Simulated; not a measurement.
# How CdO expands on heating

Monteponite (CdO, space group Fm3̄m, No. 225), with a = 4.634 Å. Computed with LDA phonons in the quasi-harmonic approximation.

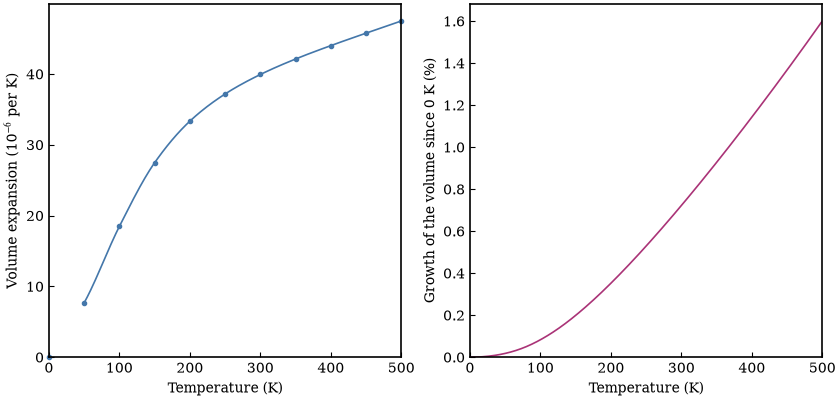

At 300 K the volume grows by 39.9 × 10⁻⁶ per kelvin, which is 13.3 × 10⁻⁶ for a length. From 0 to 500 K the volume grows by 1.60 % in all. The quasi-harmonic approximation behind this lets the phonons depend on the volume and on nothing else, which fails near melting.

Wall times in the study that this comes from, which may hold more runs than are used here (unnamed code, LDA, CdO, 2 atoms), all on 8 threads of Arm Neoverse V2, shared host:

| run | k-mesh | cutoff | q-mesh | runs | wall time |
| --- | --- | --- | --- | --- | --- |
| SCF | 6×6×6 | 420 eV | – | 1 | 0.31 s |
| cell relaxation | 16×16×16 | 420 eV | – | 2 | 1.7 to 4 s each |
| DFPT phonons and thermal expansion | 16×16×16 | 487.2 eV | 2×2×2 | 1 | 3.9 min |
